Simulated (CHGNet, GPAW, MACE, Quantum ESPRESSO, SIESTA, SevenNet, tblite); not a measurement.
## SIESTA on void in BiTe (58 atoms): settings against a plane-wave reference

Wanted: SIESTA inputs and outputs for void in BiTe (58 atoms), checked against a plane-wave reference.

Method: the method is named at each step, in SIESTA 5.4.2.

## (1) The starting structure

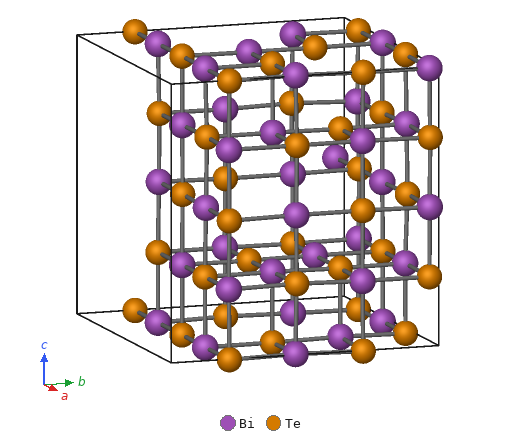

The cell as given, slightly off an axis (bismuth purple, tellurium orange). Some periodic images of atoms are drawn too.

The cell holds 58 atoms: 29 Bi and 29 Te. Cell: a = 12.940 Å, b = 12.940 Å, c = 12.940 Å, α = 90.0°, β = 90.0°, γ = 90.0°. It derives from BiTe (rock-salt), repeated 2×2×2. Rock-salt BiTe (a = 6.47 Å), 2 x 2 x 2 conventional cells, the 3 Bi, 3 Te nearest the centre removed; not relaxed, displaced by a Gaussian of 0.02 Å. Then every atom was moved at random, 0.02 Å r.m.s. a Cartesian component. Nearest the centre at fractional (0.506, 0.532, 0.500): Te54 at 3.27 Å, Te26 at 3.31 Å, Te48 at 3.63 Å, Bi51 at 4.26 Å, Bi31 at 4.38 Å, Bi53 at 4.52 Å, Bi58 at 4.58 Å, Bi29 at 4.64 Å.

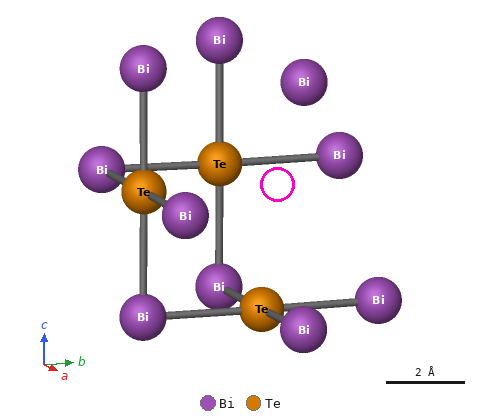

The atoms within 5 Å of the centre. A ring marks the centre wherever it is empty. Bonds to atoms that aren't drawn are left out.

The yardstick, on the same geometry:

| Item | Value |
| --- | --- |
| method | Kohn-Sham DFT, PBE, SSSP efficiency 1.3.0 pseudopotentials, plane waves (Quantum ESPRESSO 7.5); sssp-pbe-1.3.0-efficiency, cutoffs 45/360 Ry, Γ point |
| r.m.s. force component | 0.2304 eV/Å |
| longest force | 0.9105 eV/Å |
| pressure | 0.111 GPa |
| time | 5.4 min on 4 MPI ranks of Arm Neoverse V1, shared host |
| CPU time | 21 min |

## (2) PBE, DZP, shift 0.01 Ry, mesh 300 Ry

Method: Kohn-Sham DFT, PBE, PseudoDojo 0.4.1 norm-conserving pseudopotentials (converted to PSML), numerical atomic orbitals (DZP), diagonalisation.

The .psml files are PseudoDojo norm-conserving potentials that we converted to this format, checked against plane waves on the same files for H, C, O, Si, Ge and Ca alone.

input.fdf reads:

```
SystemLabel cell
NumberOfAtoms 58
NumberOfSpecies 2
%block ChemicalSpeciesLabel
  1 83 Bi
  2 52 Te
%endblock ChemicalSpeciesLabel
LatticeConstant 1.0 Ang
%block LatticeVectors
  12.94000 0.00000 0.00000
  0.00000 12.94000 0.00000
  0.00000 0.00000 12.94000
%endblock LatticeVectors
PAO.BasisSize DZP
PAO.EnergyShift 0.01 Ry
XC.Functional GGA
XC.Authors PBE
MeshCutoff 300 Ry
%block kgrid_Monkhorst_Pack
  1 0 0 0.0
  0 1 0 0.0
  0 0 1 0.0
%endblock kgrid_Monkhorst_Pack
SolutionMethod diagon
OccupationFunction FD
ElectronicTemperature 580 K
SCF.Mixer.Method Pulay
SCF.Mixer.Weight 0.05
SCF.Mixer.History 8
SCF.Mix Hamiltonian
MaxSCFIterations 300
SCF.DM.Tolerance 1e-04
SCF.H.Tolerance 1.0e-3 eV
WriteForces T
Write.HirshfeldPop T
Write.VoronoiPop T
Write.DM F
Write.H F
XML.Write F
AtomicCoordinatesFormat Fractional
%block AtomicCoordinatesAndAtomicSpecies
  0.00145 0.99854 0.99676 1
  0.25157 0.99731 0.99836 2
  0.99763 0.24989 0.24877 1
  0.25023 0.24882 0.25014 2
  0.24976 0.99911 0.25216 1
  0.00022 0.99917 0.24817 2
  0.24740 0.24955 0.99727 1
  0.00335 0.24999 0.99773 2
  0.00345 0.99915 0.49876 1
  0.25074 0.00079 0.50291 2
  0.00174 0.24877 0.74986 1
  0.25014 0.25382 0.74834 2
  0.24896 0.99421 0.74518 1
  0.00010 0.00185 0.74798 2
  0.25238 0.25129 0.50320 1
  0.00214 0.25016 0.49594 2
  0.99570 0.49977 0.00129 1
  0.24981 0.50144 0.00443 2
  0.00136 0.74822 0.24885 1
  0.24879 0.75264 0.24952 2
  0.24791 0.49951 0.25077 1
  0.00224 0.50188 0.25462 2
  0.24993 0.75316 0.00024 1
  0.00167 0.75088 0.99715 2
  0.99845 0.50182 0.49998 1
  0.25181 0.49978 0.49929 2
  0.99547 0.75039 0.75008 1
  0.24961 0.74781 0.75401 2
  0.24831 0.50033 0.74769 1
  0.99930 0.50387 0.75003 2
  0.24877 0.75274 0.49977 1
  0.00035 0.74969 0.50121 2
  0.50212 0.00004 0.99915 1
  0.74417 0.00011 0.00007 2
  0.50136 0.25030 0.24909 1
  0.74975 0.24791 0.25004 2
  0.74721 0.99736 0.25192 1
  0.49593 0.00281 0.25038 2
  0.75308 0.24758 0.99794 1
  0.50009 0.25067 0.99788 2
  0.49878 0.99971 0.49965 1
  0.75079 0.00511 0.50056 2
  0.49917 0.25161 0.75051 1
  0.75366 0.25406 0.75217 2
  0.74738 0.00274 0.75200 1
  0.50064 0.99806 0.74834 2
  0.75139 0.25115 0.49840 1
  0.50305 0.25169 0.50261 2
  0.49667 0.50123 0.99625 1
  0.74665 0.50115 0.99823 2
  0.49525 0.74756 0.25112 1
  0.75140 0.75298 0.25021 2
  0.75073 0.50014 0.25264 1
  0.50449 0.49900 0.24996 2
  0.75024 0.75453 0.00406 1
  0.49799 0.74771 0.99698 2
  0.75077 0.75427 0.74982 2
  0.75244 0.50055 0.75195 1
%endblock AtomicCoordinatesAndAtomicSpecies
```

Launch:

```sh
$ OMP_NUM_THREADS=1 siesta < input.fdf > output.txt
```

Output:

```text
Version         : 5.4.2
reinit: System Name:
reinit: System Label: cell
initatom: Reading input for the pseudopotentials and atomic orbitals ----------
Species number:   1 Atomic number:   83 Label: Bi
Species number:   2 Atomic number:   52 Label: Te
Ground state valence configuration (from tables):   6s02  6p03  6d00  5f00
Ground state valence configuration (from tables):   5s02  5p04  5d00  4f00
---- Processing specs for species: Bi
GGA--PBE XC_GGA_X_PBE--XC_GGA_C_PBE pb
Semicore shell(s) with 10 electrons included in the valence for Bi
---- Processing specs for species: Te
GGA--PBE XC_GGA_X_PBE--XC_GGA_C_PBE pb
Semicore shell(s) with 10 electrons included in the valence for Te
Semicore shell(s): 5d
Fallback to non-perturbative polarization scheme for Bi
Please see the manual if this is not desired in principle
Semicore shell(s): 4d
Fallback to non-perturbative polarization scheme for Te
Please see the manual if this is not desired in principle
Bi pseudopotential only contains V_ls up to l=2 -- lmxkb reset.
Te pseudopotential only contains V_ls up to l=2 -- lmxkb reset.
Using PAO.SplitTailNorm
%block ChemicalSpeciesLabel
    1   83 Bi                      # Species index, atomic number, species label
    2   52 Te                      # Species index, atomic number, species label
%endblock ChemicalSpeciesLabel
%block PAO.Basis                 # Define Basis set
Bi                    4                    # Species label, number of l-shells
 n=6   0   2                         # n, l, Nzeta
   5.149      3.703
   1.000      1.000
 n=6   1   2                         # n, l, Nzeta
   7.025      5.165
   1.000      1.000
 n=5   2   1                         # n, l, Nzeta
   3.455
   1.000
 n=6   2   1                         # n, l, Nzeta
   7.025
   1.000
Te                    4                    # Species label, number of l-shells
 n=5   0   2                         # n, l, Nzeta
   5.007      3.586
   1.000      1.000
 n=5   1   2                         # n, l, Nzeta
   6.342      4.603
   1.000      1.000
 n=4   2   1                         # n, l, Nzeta
   2.914
   1.000
 n=5   2   1                         # n, l, Nzeta
   6.342
   1.000
%endblock PAO.Basis
coor:   Atomic-coordinates input format  =     Fractional
siesta: System type = bulk
initatomlists: Number of atoms, orbitals, and projectors:     58  1044  1044
siesta: ******************** Simulation parameters ****************************
Total number of electrons:   899.000000
Total ionic charge:   899.000000
 Kpoints in:            1 . Kpoints trimmed:            1
siesta: k-grid: Number of k-points = 1
siesta: k-points from Monkhorst-Pack grid
siesta: k-cutoff (effective) =     6.470 Ang
siesta: k-point supercell and displacements
siesta: k-grid:     1     0     0      0.000
siesta: k-grid:     0     1     0      0.000
siesta: k-grid:     0     0     1      0.000
                     ====================================
                        Single-point calculation
                     ====================================
outcell: Unit cell vectors (Ang):
       12.940000    0.000000    0.000000
        0.000000   12.940000    0.000000
        0.000000    0.000000   12.940000
outcell: Cell vector modules (Ang)   :   12.940000   12.940000   12.940000
outcell: Cell angles (23,13,12) (deg):     90.0000     90.0000     90.0000
outcell: Cell volume (Ang**3)        :   2166.7202
Gamma-point calculation with multiply-connected orbital pairs
Gamma-point calculation with multiply-connected orbital pairs
Folding of H and S implicitly performed
Folding of H and S implicitly performed
new_DM -- step:     1
Initializing Density Matrix...
Attempting to read DM from file... Failed...
DM filled with atomic data:
InitMesh: MESH = 144 x 144 x 144 = 2985984
InitMesh: Mesh cutoff (required, used) =   300.000   342.262 Ry
stepf: Fermi-Dirac step function
        iscf     Eharris(eV)        E_KS(eV)     FreeEng(eV)     dDmax    Ef(eV) dHmax(eV)
   scf:    1  -147485.736775  -147416.814139  -147417.258237  0.599535 -2.995282  5.163834
   scf:    2  -147420.287926  -147418.675973  -147419.121840  0.023880 -3.035917  4.072573
   scf:    3  -147423.506271  -147421.244039  -147421.690580  0.044190 -3.113310  3.247999
   scf:    4  -147425.829056  -147424.238661  -147424.695247  0.111080 -3.300529  2.446060
   scf:    5  -147425.052846  -147424.683146  -147425.144198  0.019574 -3.348421  2.109439
   scf:    6  -147425.499824  -147425.178334  -147425.650496  0.030387 -3.422479  1.079399
[...]
scf:   23  -147425.517040  -147425.517037  -147426.006273  0.000026 -3.471143  0.001036
   scf:   24  -147425.517038  -147425.517037  -147426.006274  0.000018 -3.471149  0.001004
   scf:   25  -147425.517038  -147425.517038  -147426.006274  0.000022 -3.471165  0.000964
SCF Convergence by DM+H criterion
max |DM_out - DM_in|         :     0.0000216721
max |H_out - H_in|      (eV) :     0.0009635177
SCF cycle converged after 25 iterations
Using DM_out to compute the final energy and forces
siesta: E_KS(eV) =          -147425.5170
siesta: E_KS - E_eggbox =   -147425.5170
siesta: Atomic forces (eV/Ang):
     1   -0.047734   -0.180966   -0.048449
     2   -0.021670   -0.117023   -0.046057
     3    0.042292    0.151645    0.296748
     4    0.025419    0.087163    0.006881
     5    0.122657    0.084155    0.000211
     6   -0.206742   -0.216815    0.131606
[...]
56   -0.111891    0.208746    0.714945
    57    0.387937    0.223063    0.481333
    58    0.066289   -0.048322    0.099827
----------------------------------------
   Tot   -0.006751    0.008887    0.010069
----------------------------------------
   Max    0.714945
   Res    0.196671    sqrt( Sum f_i^2 / 3N )
----------------------------------------
   Max    0.714945    constrained
Stress tensor Voigt[x,y,z,yz,xz,xy] (kbar):       -4.18      -10.28       -4.30        0.28       -0.25        0.52
(Free)E + p*V (eV/cell)  -147417.5479
Target enthalpy (eV/cell)  -147426.0063
siesta: Program's energy decomposition (eV):
siesta: Ebs     =    -22246.262028
siesta: Eions   =    161058.624565
siesta: Ena     =      9018.225374
siesta: Ekin    =     75614.576531
siesta: Enl     =    -35173.156812
siesta: DEna    =       630.159903
siesta: DUscf   =        15.242955
siesta: Ex      =    -34310.593011
siesta: Ec      =     -2161.347411
siesta: Exc     =    -36471.940423
siesta: Eharris =   -147425.517038
siesta: Etot    =   -147425.517038
siesta: FreeEng =   -147426.006274
siesta: Final energy (eV):
siesta:  Band Struct. =  -22246.262028
siesta:       Kinetic =   75614.576531
siesta:       Hartree =   42566.650298
siesta:         Exch. =  -34310.593011
siesta:         Corr. =   -2161.347411
siesta:   Exch.-corr. =  -36471.940423
siesta:  Ion-electron = -161300.180053
siesta:       Ion-ion =  -67834.623391
siesta:         Total = -147425.517038
siesta:         Fermi =      -3.471165
siesta: Stress tensor (static) (eV/Ang**3):
siesta:    -0.002611    0.000324   -0.000155
siesta:     0.000324   -0.006417    0.000177
siesta:    -0.000155    0.000177   -0.002683
siesta: Cell volume =       2166.720184 Ang**3
siesta: Pressure (static):
siesta:                Solid            Molecule  Units
siesta:           0.00004252         -0.00000045  Ry/Bohr**3
siesta:           0.00390376         -0.00004138  eV/Ang**3
siesta:           6.25451381         -0.06630124  kBar
    Orbital volume contribution        =          41.878850 eV
    (Free)E + p_basis*V_orbitals       =     -147384.127424 eV
    (Free)Eharris+ p_basis*V_orbitals  =     -147384.127424 eV
Hirshfeld Atomic Populations:
Atom #   charge [q] valence [e]  Species
     1     0.104571   14.895429  Bi
     2    -0.114662   16.114662  Te
     3     0.112878   14.887122  Bi
     4    -0.112863   16.112863  Te
     5     0.115477   14.884523  Bi
     6    -0.117967   16.117967  Te
     7     0.116665   14.883335  Bi
     8    -0.106430   16.106430  Te
     9     0.102921   14.897079  Bi
    10    -0.101207   16.101207  Te
    11     0.099682   14.900318  Bi
    12    -0.109747   16.109747  Te
[...]
--------------------
 Total    -0.000007
Voronoi Atomic Populations:
Atom #   charge [q] valence [e]  Species
[...]
53     0.108902   14.891098  Bi
    54    -0.156408   16.156408  Te
    55     0.183602   14.816398  Bi
    56    -0.138236   16.138236  Te
    57    -0.180858   16.180858  Te
    58     0.099979   14.900021  Bi
--------------------
 Total    -0.000007
```

Banners, paths, timers and routine set-up lines are dropped from the logs unmarked, and long logs keep their key lines alone; longer cuts are marked.

Compared with the plane-wave run:

```
r.m.s. force component                  : 0.1967 eV/Å
r.m.s. difference of force components   : 58.32 meV/Å
longest difference of force vectors     : 213.1 meV/Å
force difference over r.m.s. force      : 25.31 %
slope of forces against the reference's : 0.8324
correlation of force components         : 0.975
pressure                                : 0.6254 GPa
pressure difference                     : 0.5144 GPa
```

This run lies far from the reference in forces at the same functional. Basis and potentials both differ; the latter hold 899 valence electrons against the reference's 609.

Length of the force difference by element (eV/Å):

```tsv
element	atoms	mean	most
Bi	29	0.090	0.21
Te	29	0.082	0.21
```

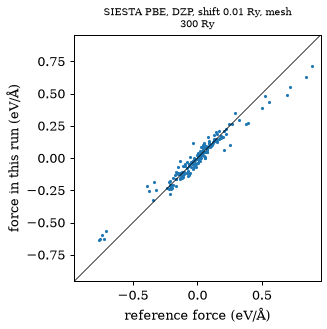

Force components against those of the reference; the line marks equality.

Local excerpt of 9 atoms (numbers count through the whole input) about Te30, whose charge lies farthest from its element's mean; x, y, z are measured from there.

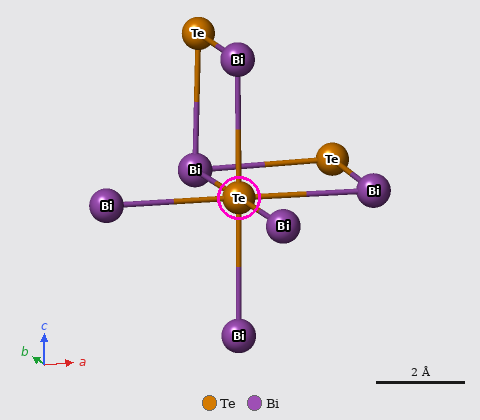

The atoms of the table, within 4.5 Å (arrows a, b, c point along x, y, z); some may hide others; the central atom is ringed.

```tsv
atom	x	y	z	distance (Å)	Hirshfeld charge (e)	Fx	Fy	Fz (eV/Å)
Te30	0.00	0.00	0.00	0.00	-0.07	-0.012	-0.213	0.208
Bi27	-0.05	3.19	0.00	3.19	0.13	-0.104	0.185	0.014
Bi58	-3.19	-0.04	0.02	3.19	0.08	0.066	-0.048	0.100
Bi29	3.22	-0.05	-0.03	3.22	0.10	0.121	0.013	0.106
Bi25	-0.01	-0.03	-3.24	3.24	0.11	0.269	-0.237	-0.155
Bi17	-0.05	-0.05	3.25	3.25	0.08	0.093	0.050	0.042
Bi11	0.03	-3.30	0.00	3.30	0.10	-0.164	0.085	-0.055
Te24	0.03	3.20	3.20	4.52	-0.12	-0.211	-0.037	0.150
Te28	3.24	3.16	0.05	4.52	-0.13	-0.245	0.099	-0.154
```

Forces lie 25 % from the reference's.

## (3) PBE, TZP, shift 0.01 Ry, mesh 300 Ry

Method: Kohn-Sham DFT, PBE, PseudoDojo 0.4.1 norm-conserving pseudopotentials (converted to PSML), numerical atomic orbitals (TZP), diagonalisation.

Edit input.fdf of step 2 so:

```diff
@@ -13,3 +13,3 @@
 %endblock LatticeVectors
-PAO.BasisSize DZP
+PAO.BasisSize TZP
 PAO.EnergyShift 0.01 Ry
```

Launch:

```sh
$ OMP_NUM_THREADS=1 mpirun -np 2 siesta < input.fdf > output.txt
```

Output:

```text
Version         : 5.4.2
reinit: System Name:
reinit: System Label: cell
initatom: Reading input for the pseudopotentials and atomic orbitals ----------
Species number:   1 Atomic number:   83 Label: Bi
Species number:   2 Atomic number:   52 Label: Te
Ground state valence configuration (from tables):   6s02  6p03  6d00  5f00
[... lines left out ...]
        iscf     Eharris(eV)        E_KS(eV)     FreeEng(eV)     dDmax    Ef(eV) dHmax(eV)
[... lines left out ...]
SCF Convergence by DM+H criterion
[... lines left out ...]
SCF cycle converged after 21 iterations
[... lines left out ...]
   Max    0.733510
[... lines left out ...]
   Max    0.733510    constrained
Stress tensor Voigt[x,y,z,yz,xz,xy] (kbar):        0.20       -5.76        0.07        0.29       -0.27        0.55
[... lines left out ...]
siesta: FreeEng =   -147430.004162
[... lines left out ...]
siesta:         Fermi =      -3.476417
[... lines left out ...]
siesta:           0.00001243         -0.00003224  Ry/Bohr**3
siesta:           0.00114127         -0.00296001  eV/Ang**3
siesta:           1.82851691         -4.74245896  kBar
    Orbital volume contribution        =          52.244316 eV
    (Free)E + p_basis*V_orbitals       =     -147377.759845 eV
    (Free)Eharris+ p_basis*V_orbitals  =     -147377.759856 eV
Hirshfeld Atomic Populations:
Atom #   charge [q] valence [e]  Species
     1     0.111455   14.888545  Bi
     2    -0.120739   16.120739  Te
     3     0.119301   14.880699  Bi
     4    -0.118695   16.118695  Te
     5     0.121391   14.878609  Bi
     6    -0.124035   16.124035  Te
[...]
--------------------
 Total     0.000008
Voronoi Atomic Populations:
Atom #   charge [q] valence [e]  Species
[...]
55     0.190578   14.809422  Bi
    56    -0.143912   16.143912  Te
    57    -0.183568   16.183568  Te
    58     0.105460   14.894540  Bi
--------------------
 Total     0.000009
```

Numbers from this run, and their distance from the reference:

- r.m.s. force component: 0.199 eV/Å
- r.m.s. difference of force components: 51.86 meV/Å
- longest difference of force vectors: 207.2 meV/Å
- force difference over r.m.s. force: 22.51 %
- slope of forces against the reference's: 0.8478
- correlation of force components: 0.9814
- pressure: 0.1829 GPa
- pressure difference: 0.0719 GPa

Against the first run (25 %), the force difference from the reference is 23 %, with 1276 basis functions against 1044: the larger basis brings the forces nearer.

The run ends at a pressure of 0.18 GPa, with forces up to 0.77 eV/Å.

## (4) PBE, SZP, shift 0.01 Ry, mesh 300 Ry

Method: Kohn-Sham DFT, PBE, PseudoDojo 0.4.1 norm-conserving pseudopotentials (converted to PSML), numerical atomic orbitals (SZP), diagonalisation.

Edit input.fdf of step 3 so:

```diff
@@ -13,3 +13,3 @@
 %endblock LatticeVectors
-PAO.BasisSize TZP
+PAO.BasisSize SZP
 PAO.EnergyShift 0.01 Ry
```

Launch:

```sh
$ OMP_NUM_THREADS=1 siesta < input.fdf > output.txt
```

Output:

```text
Version         : 5.4.2
reinit: System Name:
reinit: System Label: cell
initatom: Reading input for the pseudopotentials and atomic orbitals ----------
Species number:   1 Atomic number:   83 Label: Bi
Species number:   2 Atomic number:   52 Label: Te
Ground state valence configuration (from tables):   6s02  6p03  6d00  5f00
Ground state valence configuration (from tables):   5s02  5p04  5d00  4f00
---- Processing specs for species: Bi
GGA--PBE XC_GGA_X_PBE--XC_GGA_C_PBE pb
Semicore shell(s) with 10 electrons included in the valence for Bi
[... lines left out ...]
stepf: Fermi-Dirac step function
        iscf     Eharris(eV)        E_KS(eV)     FreeEng(eV)     dDmax    Ef(eV) dHmax(eV)
[... lines left out ...]
SCF Convergence by DM+H criterion
[... lines left out ...]
SCF cycle converged after 23 iterations
[... lines left out ...]
   Max    0.748691
[... lines left out ...]
   Max    0.748691    constrained
Stress tensor Voigt[x,y,z,yz,xz,xy] (kbar):       -5.17      -11.04       -5.19        0.30       -0.21        0.53
[... lines left out ...]
siesta: FreeEng =   -147419.358161
[... lines left out ...]
siesta:   Exch.-corr. =  -36475.141253
siesta:  Ion-electron = -161301.232880
siesta:       Ion-ion =  -67834.623391
siesta:         Total = -147418.848644
siesta:         Fermi =      -3.481473
siesta: Stress tensor (static) (eV/Ang**3):
siesta:    -0.003225    0.000328   -0.000133
siesta:     0.000328   -0.006888    0.000185
siesta:    -0.000133    0.000185   -0.003238
siesta: Cell volume =       2166.720184 Ang**3
siesta: Pressure (static):
siesta:                Solid            Molecule  Units
siesta:           0.00004847         -0.00000197  Ry/Bohr**3
siesta:           0.00445011         -0.00018104  eV/Ang**3
siesta:           7.12986339         -0.29006586  kBar
    Orbital volume contribution        =          34.414522 eV
    (Free)E + p_basis*V_orbitals       =     -147384.943638 eV
    (Free)Eharris+ p_basis*V_orbitals  =     -147384.943637 eV
Hirshfeld Atomic Populations:
Atom #   charge [q] valence [e]  Species
     1     0.112859   14.887141  Bi
     2    -0.122150   16.122150  Te
     3     0.120605   14.879395  Bi
     4    -0.119856   16.119856  Te
     5     0.122456   14.877544  Bi
     6    -0.125242   16.125242  Te
[...]
--------------------
 Total    -0.000012
Voronoi Atomic Populations:
Atom #   charge [q] valence [e]  Species
[...]
55     0.195484   14.804516  Bi
    56    -0.144499   16.144499  Te
    57    -0.181065   16.181065  Te
    58     0.105983   14.894017  Bi
--------------------
 Total    -0.000011
```

Compared with the plane-wave run:

```yaml
r_m_s_force_component: 0.2061 eV/Å
r_m_s_difference_of_force_components: 68.77 meV/Å
longest_difference_of_force_vectors: 223.6 meV/Å
force_difference_over_r_m_s_force: 29.85 %
slope_of_forces_against_the_reference_s: 0.8555
correlation_of_force_components: 0.9564
pressure: 0.713 GPa
pressure_difference: 0.602 GPa
```

This is a coarse setting, run to see what it loses.

Against the first run (25 %), the force difference from the reference is 30 %, with 812 basis functions against 1044: the smaller basis costs accuracy.

[end of part 1 of 2]

[Also dropped from logs without a mark: logging warnings of Python, and SIESTA's first energy breakdown and zero terms.]

[Logs are printed without paths, hosts, clocks, repeated set-up lines and the standing remarks that a program may print on its own settings, such as how far it seeks lower states.]

[Hosts, paths, dates, database ids (printed as entryN), source tags and the programs' standing remarks are cut or masked in the printed files.]
